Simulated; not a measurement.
# Formation energy of Zn_Si in SiO₂

Zn on a Si site (Zn_Si) in SiO₂ (P3₁21), in a supercell of 72 atoms. The total energies were computed with r²SCAN. Formation energies are given with chemical potentials of the pure elements. For Si that is the Si-rich limit. Other conditions shift all charge states alike, by an amount that depends on the compounds of Zn too. The solid line is the lowest formation energy, dotted lines continue each charge state, and the slope is the charge.

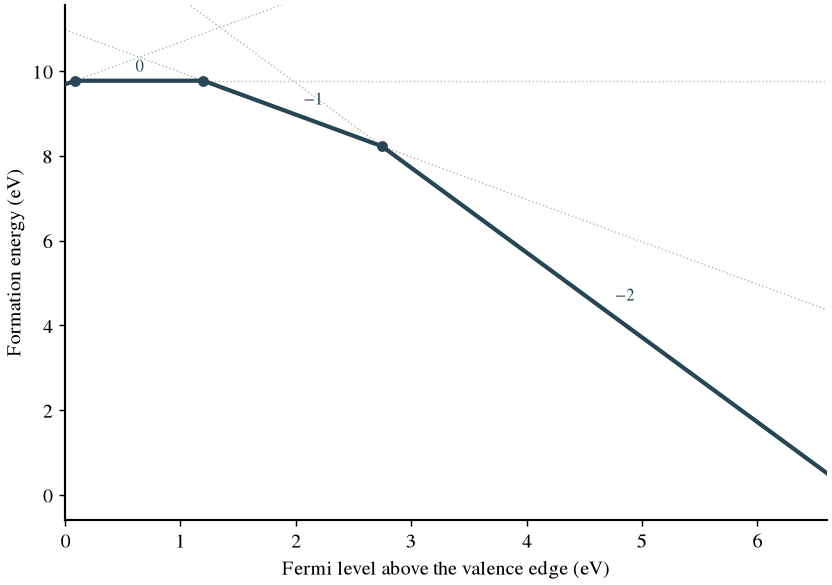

**Which charge state is the lowest with the Fermi level 2.6 eV above the valence edge, and what does the defect cost there?** −1, at 8.38 eV.

**Where is the level ε(0/−1)?** 1.20 eV above the valence edge, which is 5.40 eV below the conduction edge.

**Does it act as a donor or an acceptor when the Fermi level is in the middle of the gap?** As an acceptor: it is negatively charged.

Levels within about 0.2 eV of a band edge can't be told from shallow ones in a cell of 72 atoms. Charge states from +1 to −2 were run. Charged states carry corrections for the periodic images and the potential's zero, of up to 1.56 eV. The gap is 6.60 eV in r²SCAN, as a rule still less than the measured one. The chemical potential of Zn is that of the pure element; where a compound with the host's elements holds it more firmly, the true limit is lower, which raises all these energies alike and leaves the levels alone.

Wall times in the study that this comes from, which may hold more runs than are used here, all on 4 threads of Intel Xeon Platinum 8259CL at 2.50GHz (Skylake/Cascade Lake), shared host:

| run | level | formula | atoms | charge | k-mesh | cutoff | runs | wall time |
| --- | --- | --- | --- | --- | --- | --- | --- | --- |
| relaxation of atoms | r2SCAN | ZnSi23O48 | 72 | -2 | 1×1×1 | 500 eV | 1 | 3.3 min |
| relaxation of atoms | r2SCAN, spin-polarised | ZnSi23O48 | 72 | -1 | 1×1×1 | 500 eV | 1 | 7.4 min |
| relaxation of atoms | r2SCAN | ZnSi23O48 | 72 | 0 | 1×1×1 | 500 eV | 1 | 4.1 min |
| relaxation of atoms | r2SCAN, spin-polarised | ZnSi23O48 | 72 | 0 | 1×1×1 | 500 eV | 1 | 7.6 min |
| relaxation of atoms | r2SCAN, spin-polarised | ZnSi23O48 | 72 | +1 | 1×1×1 | 500 eV | 2 | 12 min each |
| relaxation of atoms and bands | r2SCAN | SiO2 | 9 | 0 | 2×2×2 | 500 eV | 1 | 60 s |
| SCF, from a saved state | r2SCAN | ZnSi23O48 | 72 | -2 | 2×2×2 | 500 eV | 1 | 87 s |
| SCF, from a saved state | r2SCAN | ZnSi23O48 | 72 | 0 | 2×2×2 | 500 eV | 5 | 1.7 to 4.1 min each |
| SCF and fields at the nuclei, from a saved state | r2SCAN, spin-polarised | ZnSi23O48 | 72 | -1 | 2×2×2 | 500 eV | 1 | 3.1 min |
| SCF and fields at the nuclei, from a saved state | r2SCAN, spin-polarised | ZnSi23O48 | 72 | 0 | 2×2×2 | 500 eV | 1 | 3.5 min |
| SCF and fields at the nuclei, from a saved state | r2SCAN, spin-polarised | ZnSi23O48 | 72 | +1 | 2×2×2 | 500 eV | 2 | 3.8 to 4.5 min each |
| SCF and bands | r2SCAN | SiO2 | 9 | 0 | 4×4×4 | 500 eV | 1 | 39 s |
| place-levels (post-processing) | r2SCAN | ZnSi23O48 | 72 | 0 | – | – | 1 | 0.91 s |

Each time is that of one step. Some steps read the files of earlier runs, which need not all be listed here.
